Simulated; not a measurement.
# Phonons of CaCd (Pm-3m) against volume, part 2 of 2

Does CaCd (Pm-3m) expand much on heating, by its phonons?

DFT PBEsol, scalar-relativistic, plane waves, PAW; PAW set soft_1.

So far, highest frequency on the path or at a solved wavevector (cm⁻¹): step 2 (response at finite wavevector) 182.

## (4) Phonons at the other volume, volume ratio 0.97

The phonons are repeated at this volume on the same k and q meshes.

File input.yaml:

```yaml
crystal:
  lattice:
    - [3.7315181267, 0.0, 0.0]
    - [0.0, 3.7315181267, 0.0]
    - [0.0, 0.0, 3.7315181267]
  atoms:
    - { symbol: Ca, position: [0.0, 0.0, 0.0] }
    - { symbol: Cd, position: [0.5, 0.5, 0.5] }
kpoints:
  mp_grid: { grid: [12, 12, 12] }
hamiltonian:
  xc: pbesol
  pseudopotentials: { kind: paw, paw: { folder: soft_1 }, xc_functional: pbe }
scf:
  occupations: { method: methfessel_paxton, width: 0.2 }
output:
  eigenvalues: true
phonons:
  method: dfpt
  qmesh: [4, 4, 4]
  temperatures: { t_max: 1000, t_step: 50 }
  qpath:
    path:
      - [[0.0, 0.0, 0.0], [0.0, 0.5, 0.0], [0.5, 0.5, 0.0], [0.0, 0.0, 0.0], [0.5, 0.5, 0.5], [0.0, 0.5, 0.0]]
      - [[0.5, 0.5, 0.5], [0.5, 0.5, 0.0]]
    npoints: 10
```

Run with:

```bash
> dft run input.yaml --threads 4 --pin off --max-ram 10240MiB --backend cpu --events-out ev --progress --plain --runs-dir out
```

Numbers of over 12 decimals in the logs are rounded to 6 here.

Log:

```text
[...]
Crystal: 2 atoms, lattice volume = 51.959 Å³
Basis set: ecut = 420 eV, 1021 PW (Γ), exchange–correlation on 50×50×50 points (8 copies of the dense FFT grid, shifted against one another)
Bands: 19, of which v1, the nominal top of the filled ones, is band 15 counted from 1 (14 counted from 0)
Symmetry: 48 space group operations
k-points: 84 of 1728
[...]
SCF iter   1: F=—  HF=-9980.058150 eV  |F-HF|=—  |Δ(HF+E_count)|=         —  Δρ=7.43e-2  dr2=4.65e0  ethr=3.10e-3  ⟨swp⟩=5.7  Hψ=7853  notcnv=0
[...]
SCF iter  10: F=-9978.574503 eV  HF=-9978.574503 eV  |F-HF|=1.09e-11  |Δ(HF+E_count)|=  1.55e-10  S|Δr|=    0.00e0  Δρ=1.23e-7  dr2=5.83e-12  ethr=1.00e-12  ⟨swp⟩=5.2  Hψ=6720  notcnv=0
the search or the solves at the SCF's close seem to have found levels that the self-consistency loop had missed (the run counts 1). By its estimate they hold under 1e-12 electrons; where the run keeps them, the occupations were computed again with them
SCF 1 converged in 10 iterations: F = -9978.574503 eV  dr2 = 5.83e-12
[...]
SCF iter   3: F=-9978.574503 eV  HF=-9978.574503 eV  |F-HF|=5.46e-12  |Δ(HF+E_count)|=  3.64e-12  S|Δr|=    0.00e0  Δρ=7.94e-8  dr2=2.15e-12  ethr=1.00e-12  ⟨swp⟩=1.0  Hψ=3528  notcnv=0
SCF 2 converged in 3 iterations: F = -9978.574503 eV  dr2 = 2.15e-12
[...]
NSCF: frozen V_eff on 84 k-points
[...]
SCF converged after 10 iterations
[...]
Free energy (F): -9978.574503 eV
[...]
Internal energy: -9978.574561 eV  (E = F + TS)
E sigma→0 (E₀):  -9978.574518 eV
Entropy (-TS):   0.000058 eV (0.029 meV/atom)
Fermi energy:    10.114006 eV
[...]
--- Band table (eV; the first three rows and the last of 84) ---
  k-point 0: bands = [... 11 lower, 1.6420, 1.6420, 3.6212, 11.6513, 11.6513, 14.6101, 14.6101, 14.6101]
  k-point 1: bands = [... 11 lower, 1.6369, 1.6433, 3.7077, 11.5076, 11.6652, 14.0126, 14.0126, 14.3947]
  k-point 2: bands = [... 11 lower, 1.6231, 1.6469, 3.9663, 10.9705, 11.7044, 13.4879, 13.4879, 14.1371]
  k-point 83: bands = [... 11 lower, 1.8348, 1.8348, 9.4223, 9.4223, 9.4223, 10.3056, 14.6570, 14.6570]
[...]
ASR residual: 1.435e-5 → 0.000e0 eV/Å²; symmetrization residual: 7.043e-6 eV/Å²
  ASR residual per site (eV/Å²): 1.44e-5 7.61e-6
  Γ frequencies (cm⁻¹): 0.00 0.00 0.00 157.86 157.86 157.86
--- Phonons (arbitrary-q DFPT): 10 irreducible q on the 4×4×4 mesh ---
[...]
interpolated dispersion: 62 rows × 6 modes
[...]
```

Elapsed: 6.2 min, on 4 threads of Arm Neoverse V2, shared host; peak memory 2.3 GiB; 24 min of CPU time.

This step gave:

```
sum-rule residual before enforcement                       : 1.44e-5 eV/Å²
highest frequency on the path or at a solved wavevector    : 189.7 cm⁻¹
mean frequency                                             : 114.1 cm⁻¹
Debye temperature (second moment)                          : 234 K
logarithmic mean frequency                                 : 99.9 cm⁻¹
highest optical mode at the zone centre (no LO-TO term)    : 157.9 cm⁻¹
lowest optical zone-centre mode                            : 157.9 cm⁻¹
lowest mode on the q mesh (acoustic modes at Γ apart)      : 33.46 cm⁻¹
zero-point energy per atom                                 : 21.21 meV
heat capacity at 300 K                                     : 24.20 J/(mol atoms K)
vibrational entropy at 300 K                               : 43.67 J/(mol atoms K)
edges of the widest gap between branches, on path and mesh : 85.8, 124.8 cm⁻¹
```

Frequencies (cm⁻¹) solved at each irreducible wavevector; negative means imaginary. Frequencies by wavevector, by row:

```tsv
q in reciprocal lattice units	star	mode 1	mode 2	mode 3	mode 4	mode 5	mode 6
0 0 0	1	0	0	0	157.9	157.9	157.9
0 0 0.25	6	55.4	55.4	61.5	150.1	150.1	164.4
0 0 -0.5	3	69.1	84.1	84.1	139.4	139.4	178.1
0 0.25 0.25	12	35.9	70.5	79.5	142.6	162.5	172.3
0 0.25 -0.5	12	47.1	64.9	85.5	132.8	167.6	184.4
0 -0.5 -0.5	3	33.5	33.5	85.7	124.8	189.1	189.1
0.25 0.25 0.25	8	62.4	62.4	73.6	157	170.6	170.6
0.25 0.25 -0.5	12	45.7	67	80.2	162.4	167.9	186.2
0.25 -0.5 -0.5	6	55.2	55.2	80	161.1	189.6	189.6
-0.5 -0.5 -0.5	1	69.6	69.6	69.6	189.7	189.7	189.7
```

The highest optical mode at the zone centre (no LO-TO term) is 157.9 cm⁻¹, +8.0 cm⁻¹ against the base run.

## (5) Relaxing at another volume, volume ratio 1.03

The volume is scaled by 1.03 and held; symmetry leaves nothing to relax, so this is a single point. The modes can then be followed against volume.

input.yaml, the sections that differ from step 4:

```yaml
crystal:
  lattice:
    - [3.806922647, 0.0, 0.0]
    - [0.0, 3.806922647, 0.0]
    - [0.0, 0.0, 3.806922647]
  atoms:
    - { symbol: Ca, position: [0.0, 0.0, 0.0] }
    - { symbol: Cd, position: [0.5, 0.5, 0.5] }
output:
  forces: true
  stress: true
  eigenvalues: true
  write_density: true
  write_potential: true
  elf: true
  volumetric_format: npy
# kpoints, hamiltonian, scf: as in step 4
# phonons: removed
```

Log:

```text
[...]
Crystal: 2 atoms, lattice volume = 55.172 Å³
Basis set: ecut = 420 eV, 1045 PW (Γ), exchange–correlation on 54×54×54 points (8 copies of the dense FFT grid, shifted against one another)
Bands: 19, of which v1, the nominal top of the filled ones, is band 15 counted from 1 (14 counted from 0)
Symmetry: 48 space group operations
[...]
k-points: 84 of 1728
[...]
--- Band table (eV; the first three rows and the last of 84) ---
  k-point 0: bands = [... 11 lower, 0.9652, 0.9652, 3.1014, 10.8996, 10.8996, 13.6766, 13.6766, 13.6766]
  k-point 1: bands = [... 11 lower, 0.9607, 0.9663, 3.1831, 10.7512, 10.9147, 13.1083, 13.1083, 13.4318]
  k-point 2: bands = [... 11 lower, 0.9483, 0.9693, 3.4273, 10.2036, 10.9571, 12.6219, 12.6219, 13.1878]
  k-point 83: bands = [... 11 lower, 1.1348, 1.1348, 8.7923, 8.7923, 8.7923, 9.3721, 13.6280, 13.6280]
[key lines of the parts left out:]
SCF converged after 8 iterations
Free energy (F): -9978.575163 eV
Fermi energy:    9.383098 eV
P = ⅓ Tr σ = -0.9864 GPa (-9.864 kbar)
```

Elapsed: 1.6 s, on 4 threads; peak memory 0.38 GiB; 5.6 s of CPU time.

This step gave:

* pressure: -0.9864 GPa
* volume per atom: 27.59 Å³

The run ends at a pressure of -0.99 GPa.

## (6) Phonons at the other volume, volume ratio 1.03

The phonons are repeated at this volume on the same k and q meshes.

input.yaml, the sections that differ from step 5:

```yaml
output:
  eigenvalues: true
phonons:
  method: dfpt
  qmesh: [4, 4, 4]
  temperatures: { t_max: 1000, t_step: 50 }
  qpath:
    path:
      - [[0.0, 0.0, 0.0], [0.0, 0.5, 0.0], [0.5, 0.5, 0.0], [0.0, 0.0, 0.0], [0.5, 0.5, 0.5], [0.0, 0.5, 0.0]]
      - [[0.5, 0.5, 0.5], [0.5, 0.5, 0.0]]
    npoints: 10
# crystal, kpoints, hamiltonian, scf: as in step 5
```

Log:

```text
[...]
Crystal: 2 atoms, lattice volume = 55.172 Å³
Basis set: ecut = 420 eV, 1045 PW (Γ), exchange–correlation on 54×54×54 points (8 copies of the dense FFT grid, shifted against one another)
Bands: 19, of which v1, the nominal top of the filled ones, is band 15 counted from 1 (14 counted from 0)
Symmetry: 48 space group operations
k-points: 84 of 1728
[...]
k-point 83: bands = [... 11 lower, 1.1350, 1.1350, 8.7923, 8.7923, 8.7923, 9.3722, 13.6279, 13.6279]
[...]
ASR residual: 8.728e-5 → 0.000e0 eV/Å²; symmetrization residual: 1.335e-5 eV/Å²
  ASR residual per site (eV/Å²): 8.73e-5 8.65e-6
  Γ frequencies (cm⁻¹): 0.00 0.00 0.00 142.32 142.32 142.32
--- Phonons (arbitrary-q DFPT): 10 irreducible q on the 4×4×4 mesh ---
[...]
interpolated dispersion: 62 rows × 6 modes
[...]
[key lines of the parts left out:]
SCF converged after 10 iterations
Free energy (F): -9978.575163 eV
Fermi energy:    9.383101 eV
```

Wall time 6.4 min (4 threads); peak memory 2.4 GiB.

This step gave:

| Property | Result |
| --- | --- |
| sum-rule residual before enforcement | 8.73e-5 eV/Å² |
| highest frequency on the path or at a solved wavevector | 174 cm⁻¹ |
| mean frequency | 104 cm⁻¹ |
| Debye temperature (second moment) | 213 K |
| logarithmic mean frequency | 91.4 cm⁻¹ |
| highest optical mode at the zone centre (no LO-TO term) | 142.3 cm⁻¹ |
| lowest optical zone-centre mode | 142.3 cm⁻¹ |
| lowest mode on the q mesh (acoustic modes at Γ apart) | 33.68 cm⁻¹ |
| zero-point energy per atom | 19.33 meV |
| heat capacity at 300 K | 24.33 J/(mol atoms K) |
| vibrational entropy at 300 K | 45.82 J/(mol atoms K) |
| edges of the widest gap between branches, on path and mesh | 77.7, 113.3 cm⁻¹ |

Frequencies (cm⁻¹) solved at each irreducible wavevector; negative means imaginary. Frequencies by wavevector, by row:

```tsv
q in reciprocal lattice units	star	mode 1	mode 2	mode 3	mode 4	mode 5	mode 6
0 0 0	1	0	0	0	142.3	142.3	142.3
0 0 0.25	6	50.6	50.6	55.4	135.9	135.9	149.3
0 0 -0.5	3	62.3	76.2	76.2	127.1	127.1	163.8
0 0.25 0.25	12	35.2	64.2	71.8	129.5	148.2	155.7
0 0.25 -0.5	12	43.9	60.3	77.5	120.9	152.4	167.7
0 -0.5 -0.5	3	33.7	33.7	77.5	113.3	172.6	172.6
0.25 0.25 0.25	8	57.1	57.1	67.6	142.3	155.1	155.1
0.25 0.25 -0.5	12	42.4	61.9	72.1	147.6	153.6	169.2
0.25 -0.5 -0.5	6	50.3	50.3	71.7	147.6	173.3	173.3
-0.5 -0.5 -0.5	1	62	62	62	173.9	173.9	173.9
```

The highest optical mode at the zone centre (no LO-TO term) is 142.3 cm⁻¹, -7.5 cm⁻¹ against the base run.

## (7) Grüneisen parameters

The Grüneisen parameter of a mode is minus the logarithmic change of its frequency with volume, −d ln ω / d ln V; weighted by heat capacity it gives the expansion.

Numbers from this step:

```
bulk modulus : 35.9 GPa
```

Phonon branches along the path, in cm⁻¹:

```tsv
point	branch 1	branch 2	branch 3	branch 4	branch 5	branch 6
Γ	0	0	0	150	150	150
X	66	80	80	133	133	171
M	34	34	82	119	181	181
Γ	0	0	0	150	150	150
R	66	66	66	182	182	182
X	66	80	80	133	133	171
jump to R	66	66	66	182	182	182
M	34	34	82	119	181	181
```

The same for volume x 0.97:

```tsv
point	branch 1	branch 2	branch 3	branch 4	branch 5	branch 6
Γ	0	0	0	158	158	158
X	69	84	84	139	139	178
M	34	34	86	125	189	189
Γ	0	0	0	158	158	158
R	70	70	70	190	190	190
X	69	84	84	139	139	178
R	70	70	70	190	190	190
M	34	34	86	125	189	189
```

The same for volume x 1.03:

```tsv
point	branch 1	branch 2	branch 3	branch 4	branch 5	branch 6
Γ	0	0	0	142	142	142
X	62	76	76	127	127	164
M	34	34	78	113	173	173
Γ	0	0	0	142	142	142
R	62	62	62	174	174	174
X	62	76	76	127	127	164
R	62	62	62	174	174	174
M	34	34	78	113	173	173
```

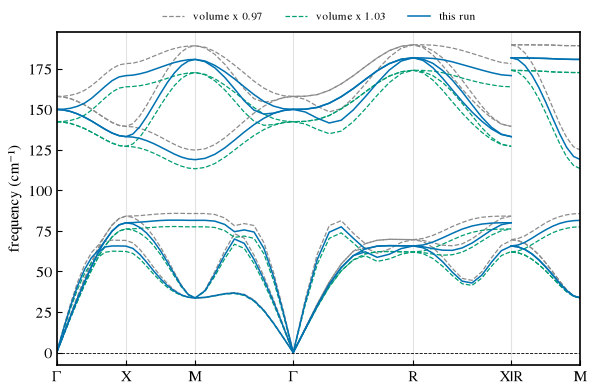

Phonon branches along the path; dashed: volume x 0.97 and volume x 1.03.

Mode Grueneisen parameter -dln(w)/dln(V), modes matched by rank; at Γ the acoustic branches take the value of a neighbouring point of the path. The mode Grüneisen parameters at the labelled points ():

```tsv
point	branch 1	branch 2	branch 3	branch 4	branch 5	branch 6
Γ	1.33	1.33	1.70	1.73	1.73	1.73
X	1.73	1.64	1.64	1.54	1.54	1.39
M	-0.10	-0.10	1.68	1.61	1.52	1.52
Γ	0.55	1.37	1.78	1.73	1.73	1.73
R	1.93	1.93	1.93	1.44	1.44	1.44
X	1.73	1.64	1.64	1.54	1.54	1.39
jump to R	1.93	1.93	1.93	1.44	1.44	1.44
M	-0.10	-0.10	1.68	1.61	1.52	1.52
```

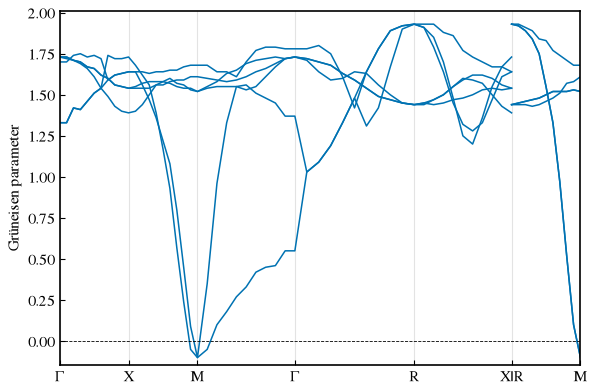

Mode grüneisen parameters along the path.

(dS/dlnV)/C_V. The thermodynamic Grueneisen parameter by temperature:

```tsv
temperature (K)	thermodynamic Grueneisen parameter
50	1.41
100	1.46
150	1.47
200	1.48
250	1.48
300	1.48
350	1.48
400	1.48
450	1.48
500	1.48
550	1.48
600	1.48
650	1.48
700	1.48
750	1.48
800	1.48
850	1.48
900	1.48
950	1.48
1000	1.48
```

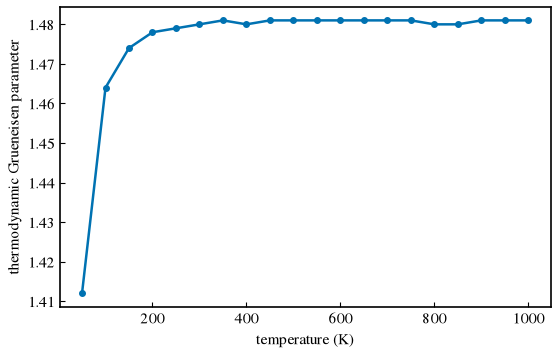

Thermodynamic Grueneisen parameter against temperature.

Gamma C_V/(B V) at the static volume. The volume expansion by temperature:

```tsv
temperature (K)	volume expansion (1e-6/K)
50	30.7
100	50.4
150	57.1
200	59.9
250	61.3
300	62.0
350	62.5
400	62.8
450	63.0
500	63.2
550	63.3
600	63.4
650	63.4
700	63.5
750	63.5
800	63.5
850	63.5
900	63.6
950	63.6
1000	63.6
```

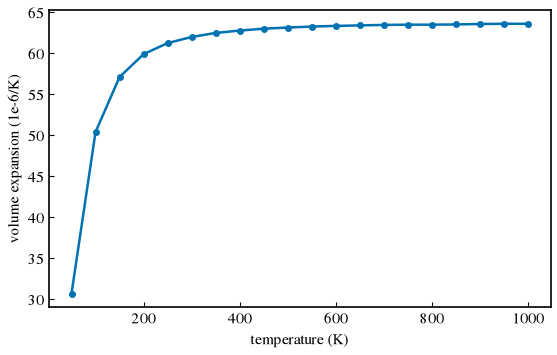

Volume expansion against temperature.

## (8) What came out

- bulk modulus: 35.9 GPa
- thermodynamic Grüneisen parameter at 300 K: 1.48
- volume expansion at 300 K, estimated: 62.01 × 10⁻⁶ K⁻¹

**Reading.** By this estimate the volume grows by 62.0 × 10⁻⁶ per kelvin at 300 K. The highest optical mode at Γ goes from 158 to 142 cm⁻¹ as the cell grows, a Grüneisen parameter of 1.73. Mode parameters on the path run from -0.1 to 1.9, with a median of 1.6. Branches are matched by rank, so values near crossings are rough. The expansion is the Grüneisen estimate at the static volume, with the static bulk modulus. With no gap, or one that is small against the smearing, the frequencies hang on the k mesh and the smearing, most of all near Kohn anomalies. The PAW files were made for PBE and serve the other functionals too.

[Logs are printed without paths, hosts, clocks, repeated set-up lines and the standing remarks that a program may print on its own settings, such as how far it seeks lower states.]

[Hosts, paths, dates, database ids (printed as entryN), source tags and the programs' standing remarks are cut or masked in the printed files.]
